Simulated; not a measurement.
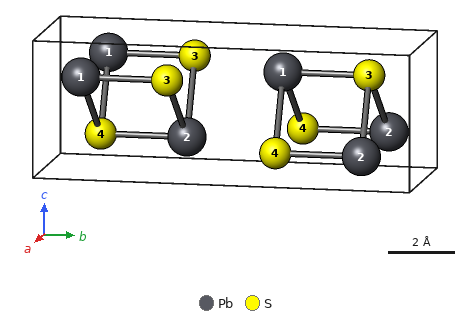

Figure 1. The structure (ball-and-stick view of the cell 2 times as large as that of the calculation, set on its symmetry axes, seen slightly off an axis; atoms are numbered from 1 in the order of the input). An atom can appear more than once, as a periodic image. Near neighbours in the periodic cell (some may lie outside the picture): Pb has 5 S at 2.68 to 2.97 Å; S has 5 Pb at 2.68 to 2.97 Å.

PbS: band-structure calculation

PbS (4 atoms in the cell), computed with DFT, r2SCAN, plane waves, PAW, no spin polarisation.

The structure derives from a Materials Project entry. The geometry comes from this level: r2scan-rvv10 (a point of a series of strains). Figures and captions count atoms from 1; the log counts them from 0 in places.

### The input
```yaml
crystal:
  lattice:
    - [2.0637484119, -5.8692756801, 0.0]
    - [2.0637484119, 5.8692756801, 0.0]
    - [0.0, 0.0, 4.2604423679]
  atoms:
    - { symbol: Pb, position: [0.8722772601, 0.1277227399, 0.75] }
    - { symbol: Pb, position: [0.1277227399, 0.8722772601, 0.25] }
    - { symbol: S, position: [0.6436799888, 0.3563200112, 0.75] }
    - { symbol: S, position: [0.3563200112, 0.6436799888, 0.25] }
kpoints:
  mp_grid: { grid: [6, 6, 6] }
  band_path:
    path:
      - [0.0, 0.0, 0.0]
      - [-0.5, 0.5, 0.0]
      - [-0.2809089673, 0.7190910327, 0.0]
      - [0.2809089673, 0.2809089673, 0.0]
      - [0.0, 0.0, 0.5]
      - [0.2809089673, 0.2809089673, 0.5]
      - [-0.2809089673, 0.7190910327, 0.5]
      - [-0.5, 0.5, 0.5]
      - [0.0, 0.5, 0.0]
      - [-0.5, 0.5, 0.35]
      - [-0.5, -0.5, 0.36849]
      - [0.453125, 0.453125, 0.0]
    npoints: 1
hamiltonian:
  xc: r2scan
scf:
  occupations: { method: fixed }
  n_extra_bands: 5
output:
  forces: true
  stress: true
  eigenvalues: true
  write_density: true
  write_potential: true
  elf: true
  volumetric_format: npy
```

Run on 4 threads of Arm Neoverse V1, 24 GiB of memory available, shared host.

Launched with:
```bash
dft run input.yaml --threads 4 --pin off --max-ram 4608MiB --backend cpu --events-out ev --progress --plain --runs-dir out
```

### Output
```
scf.n_extra_bands = 5 over 20 filled bands (N_el = 40.0): the run solves 25 bands
Engine: dft, aarch64-unknown-linux-gnu
Pseudopotentials: kind: paw
Pseudopotential: Pb, paw, valence charge 14, recommended cutoff 500 eV (meta_gga), Pb.paw
Pseudopotential: S, paw, valence charge 6, recommended cutoff 500 eV (meta_gga), S.paw
Functional definition: r2SCAN
  parameter k0 = 0.174
  parameter k1 = 0.065
  parameter a1 = 4.9479
  exchange = r2scan_x(k0 = k0, k1 = k1, a1 = a1)
  correlation = r2scan_c
Crystal: 4 atoms, lattice volume = 103.211 Å³
Basis set: ecut = 500 eV, 2629 PW (Γ), exchange–correlation on 192×192×128 points (64 copies of the dense FFT grid, shifted against one another)
Bands: 25, of which v1, the nominal top of the filled ones, is band 20 counted from 1 (19 counted from 0)
Symmetry: 8 space group operations
Space group: Cmcm (ITA 63), of the structure as read, at distance tolerance 4.7e-5 Å
k-points: 52 of 216
Non-local potential: Pb, projectors of the file, l = 0: 2, l = 1: 2, l = 2: 2, l = 3: 2
Non-local potential: S, projectors of the file, l = 0: 2, l = 1: 2, l = 2: 2
PAW form: soft (Blöchl's): semilocal exchange-correlation on the pseudo side does not see the compensation charge
PAW frozen core: Pb, regenerated for the run's functional (the file was generated under x = pbe(κ = 0.804, μ = 0.2195149727645171), c = pbe(β = 0.06672455060314922))
PAW frozen core: S, regenerated for the run's functional (the file was generated under x = pbe(κ = 0.804, μ = 0.2195149727645171), c = pbe(β = 0.06672455060314922))
PAW one-centre angular grid: Pb, 590 points (default); XC on 160 Gauss nodes
PAW one-centre angular grid: S, 302 points (default); XC on 160 Gauss nodes
Initial density: superposition of atomic densities (neutral atoms: chi_scale 0, normalization atom), corrected by the library's trained network
Initial wavefunctions: pseudopotential atomic-orbital guess
Functional: x = r2scan, c = r2scan; τ floored in thin density (d = 2e-4 eV/Å³)
SCF iter   1: F=—  HF=-25655.892389 eV  |F-HF|=—  |Δ(HF+E_count)|=         —  Δρ=6.30e-3  dr2=2.61e-2  dr2_τ=9.53e-3  ethr=1.77e-3  ⟨swp⟩=4.8  Hψ=5308  notcnv=0  defer=147
preconditioner: auto → Resta (q_TF=auto, 2.330 Å⁻¹)  ε∞=3.3  [insulator: Δε(μ)=1.431 eV  Ē_g=15.168 eV  n_scr=26 (ndim 8)  ℏωp=23.1 eV  f_vac=0.000  ε∞_Penn≈3.3]
SCF iter   2: F=—  HF=-25655.909794 eV  |F-HF|=—  |Δ(HF+E_count)|=   1.74e-2  Δρ=2.94e-3  dr2=6.82e-3  dr2_τ=2.25e-4  ethr=6.52e-5  ⟨swp⟩=2.1  Hψ=2860  notcnv=0  defer=155
SCF iter   3: F=—  HF=-25655.909753 eV  |F-HF|=—  |Δ(HF+E_count)|=   4.19e-5  Δρ=7.82e-4  dr2=4.18e-4  dr2_τ=4.28e-5  ethr=1.71e-5  ⟨swp⟩=3.0  Hψ=2392  notcnv=0  defer=156
SCF iter   4: F=—  HF=-25655.909865 eV  |F-HF|=—  |Δ(HF+E_count)|=   1.13e-4  Δρ=1.94e-4  dr2=3.81e-5  dr2_τ=4.44e-6  ethr=1.04e-6  ⟨swp⟩=2.7  Hψ=2236  notcnv=0  defer=149
SCF iter   5: F=—  HF=-25655.909878 eV  |F-HF|=—  |Δ(HF+E_count)|=   1.33e-5  Δρ=3.91e-5  dr2=1.06e-6  dr2_τ=5.42e-8  ethr=9.53e-8  ⟨swp⟩=2.0  Hψ=1664  notcnv=0  defer=118
SCF iter   6: F=-25655.909879 eV  HF=-25655.909879 eV  |F-HF|=4.45e-8  |Δ(HF+E_count)|=   1.07e-6  Δρ=7.68e-6  dr2=8.42e-8  dr2_τ=8.58e-9  ethr=2.50e-10  ⟨swp⟩=16.2  Hψ=13117  notcnv=0
SCF 1 converged in 6 iterations: F = -25655.909879 eV  dr2 = 8.42e-8
  Residual-converged pass: ⟨swp⟩=1.1  Hψ=1513  notcnv=0  max |occ|·‖R‖ = 7.1e-9 eV (tolerance 1.0e-8 eV)  dr2=8.42e-8  dr2_τ=8.58e-9  dr2_onsite=1.38e-8  max |Δocc| = 0.0e0
  greatest PAW one-centre occupation: 0.981 electrons in one spin orbital (limit 2), on the Pb atom at site 1 (counted from 0), in its partial waves of l = 2
NSCF: frozen V_eff on 12 k-points
SCF converged after 6 iterations
Free energy (F): -25655.909879 eV
Harris-Foulkes:  -25655.909879 eV  (|F-HF|=4.45e-8)
Internal energy: -25655.909879 eV  (E = F + TS)
E sigma→0 (E₀):  -25655.909879 eV
Fermi energy:    7.746965 eV
--- Per-component energies (eV) ---
  E_band       = -131.483104
  E_kinetic    = 787.125951
  E_local      = -2459.221164  (includes V_loc(G=0)·N_el)
  E_nonlocal   = 758.603907
  E_hartree    = 961.377298
  E_xc         = -600.968007
  E_vxc        = -479.662522  (∫ρ·V_xc dr)
  E_paw        = -22082.970046  (= ΣΔE_a)
  E_vpaw       = -690.806139  (= ΣTr[D̂ρ^β])
  E_aug_tail   = 0.000040  (compensation charges beyond the density's cutoff)
  E_vtau       = 29.730126  (kinetic-family band-sum trace: ∫τ·v_τ [+ j·A + Jᵃ·Aᵃ] dr)
  E_ewald      = -3021.569330
  E_core_change = 1.711471  (= ΣΔE_core)
  E_smearing   = -0.000000  (= −TS)
  E_closure    = 0.000000  (closes the sum)
  Σ components = -25655.909879   (vs F -25655.909879, Δ=0.00e0)
--- Forces (eV/Å), atoms counted from 1 ---
  atom   1  Pb     0.00000000     0.02356893     0.00000000
  atom   2  Pb    -0.00000000    -0.02356893     0.00000000
  atom   3  S     -0.00000000    -0.01865165     0.00000000
  atom   4  S      0.00000000     0.01865165     0.00000000
  max |Σ_I F_I| component: 3.47e-18 eV/Å
--- Stress (GPa, compression-positive) ---
        1.032406      -0.000000       0.000000
       -0.000000       1.035483      -0.000000
        0.000000      -0.000000       1.013174
  P = ⅓ Tr σ = 1.0270 GPa (10.270 kbar)
--- Band table (eV; the first three rows and the last of 52) ---
  k-point 0: bands = ["-9.3058", "-9.1928", "-9.1877", "-9.1761", "-9.1318", "-9.1279", "-9.1238", "-9.1081", "-9.1005", "-9.0416", "-5.9254", "-3.9819", "0.8846", "1.8111", "3.2884", "4.5765", "5.2336", "5.9208", "6.1366", "7.1613", "12.8201", "12.8251", "13.0272", "13.7163", "14.1392"]
  k-point 1: bands = ["-9.2859", "-9.1929", "-9.1885", "-9.1629", "-9.1412", "-9.1403", "-9.1278", "-9.0976", "-9.0937", "-9.0537", "-5.7607", "-3.9992", "0.4108", "1.4010", "3.4355", "5.0745", "5.4435", "6.0983", "6.5419", "6.9990", "12.0936", "12.2753", "12.5747", "13.0676", "13.3632"]
  k-point 2: bands = ["-9.2446", "-9.1979", "-9.1732", "-9.1612", "-9.1611", "-9.1399", "-9.1242", "-9.0886", "-9.0869", "-9.0835", "-5.2986", "-4.1752", "-0.1949", "0.5450", "3.9698", "5.4661", "5.9874", "6.4748", "7.0093", "7.3336", "10.7371", "10.7377", "11.1033", "11.7885", "13.3219"]
  k-point 51: bands = ["-9.2270", "-9.2270", "-9.1536", "-9.1536", "-9.1395", "-9.1395", "-9.1013", "-9.1013", "-9.0946", "-9.0946", "-4.6050", "-4.6050", "-0.6372", "-0.6372", "6.4002", "6.4002", "6.4724", "6.4724", "7.2913", "7.2913", "9.8225", "9.8225", "11.3028", "11.3028", "11.6339"]
```

### File rho_z.tsv
```
# z_ang	rho[e/angstrom^3]
# format = dft-planar-average/11
# lattice	2.063748412	-5.869275680	0.000000000
# lattice	2.063748412	5.869275680	0.000000000
# lattice	0.000000000	0.000000000	4.260442368
# sites	4
# site	82	2.063748412	-4.369995738	3.195331776
# site	82	2.063748412	4.369995738	1.065110592
# site	16	2.063748412	-1.686594928	3.195331776
# site	16	2.063748412	1.686594928	1.065110592
0.000000	1.782269e-1
0.133139	1.903440e-1
0.266278	2.276156e-1
0.399416	2.900283e-1
0.532555	3.722144e-1
0.665694	4.627011e-1
0.798833	5.465138e-1
0.931972	6.071491e-1
1.065111	6.295305e-1
1.198249	6.071491e-1
1.331388	5.465138e-1
1.464527	4.627011e-1
1.597666	3.722144e-1
1.730805	2.900283e-1
1.863944	2.276156e-1
1.997082	1.903440e-1
2.130221	1.782269e-1
2.263360	1.903440e-1
2.396499	2.276156e-1
2.529638	2.900283e-1
2.662776	3.722144e-1
2.795915	4.627011e-1
2.929054	5.465138e-1
3.062193	6.071491e-1
3.195332	6.295305e-1
3.328471	6.071491e-1
3.461609	5.465138e-1
3.594748	4.627011e-1
3.727887	3.722144e-1
3.861026	2.900283e-1
3.994165	2.276156e-1
4.127304	1.903440e-1
```

### File v_z.tsv
```
# z_ang	v_es[eV]	v_tot[eV]
# format = dft-planar-average/11
# xc	r2scan
# density_cutoff_ev	2000
# datasets	Pb=:simpson_from_first_knot:soft:shift=0	S=:simpson_from_first_knot:soft:shift=0
# lattice	2.063748412	-5.869275680	0.000000000
# lattice	2.063748412	5.869275680	0.000000000
# lattice	0.000000000	0.000000000	4.260442368
# sites	4
# site	82	2.063748412	-4.369995738	3.195331776
# site	82	2.063748412	4.369995738	1.065110592
# site	16	2.063748412	-1.686594928	3.195331776
# site	16	2.063748412	1.686594928	1.065110592
0.000000	8.661340e0	-2.913847e-1
0.133139	8.223275e0	-8.372916e-1
0.266278	7.053794e0	-2.295065e0
0.399416	5.464606e0	-4.296969e0
0.532555	3.873637e0	-6.427695e0
0.665694	2.640618e0	-8.216965e0
0.798833	1.881561e0	-9.415444e0
0.931972	1.509713e0	-1.007063e1
1.065111	1.401392e0	-1.027162e1
1.198249	1.509713e0	-1.007063e1
1.331388	1.881561e0	-9.415444e0
1.464527	2.640618e0	-8.216965e0
1.597666	3.873637e0	-6.427695e0
1.730805	5.464606e0	-4.296969e0
1.863944	7.053794e0	-2.295065e0
1.997082	8.223275e0	-8.372916e-1
2.130221	8.661340e0	-2.913847e-1
2.263360	8.223275e0	-8.372916e-1
2.396499	7.053794e0	-2.295065e0
2.529638	5.464606e0	-4.296969e0
2.662776	3.873637e0	-6.427695e0
2.795915	2.640618e0	-8.216965e0
2.929054	1.881561e0	-9.415444e0
3.062193	1.509713e0	-1.007063e1
3.195332	1.401392e0	-1.027162e1
3.328471	1.509713e0	-1.007063e1
3.461609	1.881561e0	-9.415444e0
3.594748	2.640618e0	-8.216965e0
3.727887	3.873637e0	-6.427695e0
3.861026	5.464606e0	-4.296969e0
3.994165	7.053794e0	-2.295065e0
4.127304	8.223275e0	-8.372916e-1
```

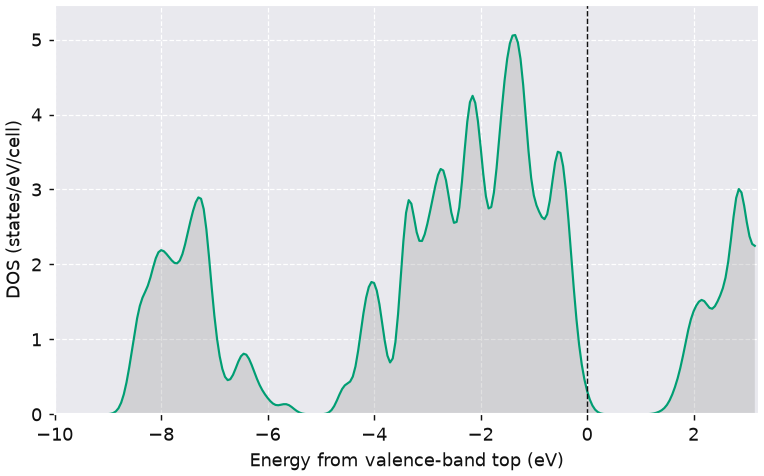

Figure 2. Density of states (the curve is built from the levels of the k mesh with Gaussians 0.3 eV wide, which also blur the band edges), with energies from the valence-band top. There is a gap of 1.43 eV on the k-point mesh. Small ripples come from the finite k-point mesh.

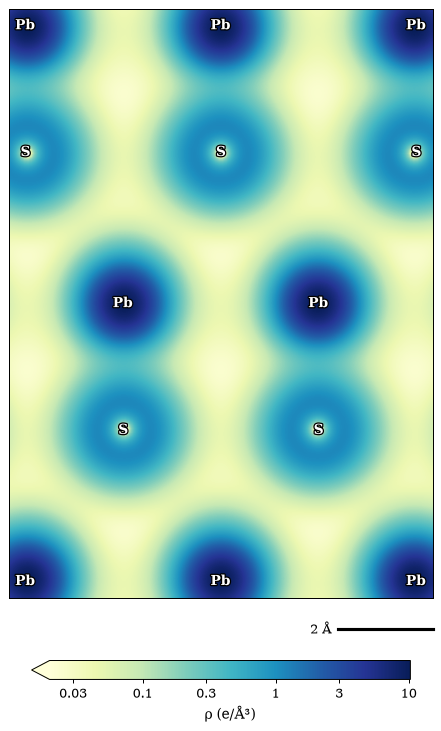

Figure 3. Valence pseudo-density on the (001) plane of the conventional cell. The section cuts through Pb and S sites. Pb–S (2.68 Å): the density is about 0.38 e/Å³ at the midpoint. Away from the nuclei the density in this plane falls to 0.02 e/Å³ at its lowest. Core electrons are frozen (PAW), so the fields are smoothed inside the atomic spheres.

### Key numbers

```json
{"quantity": "outcome", "value": "converged"}
{"quantity": "space group (tolerance 0.01 Å)", "value": "Cmcm (63)"}
{"quantity": "electrons treated", "value": "40"}
{"quantity": "free energy", "value": "−25655.9099 eV"}
{"quantity": "Fermi energy", "value": "7.747 eV"}
{"quantity": "gap on the k-point mesh", "value": "1.43 eV"}
{"quantity": "pressure", "value": "1.03 GPa"}
{"quantity": "largest force (length of the vector)", "value": "0.024 eV/Å"}
{"quantity": "wall time", "value": "7.5 s (CPU time 29 s)"}
{"quantity": "peak memory", "value": "0.83 GiB"}
```

### Remarks

Spin–orbit coupling is left out, which matters for Pb.
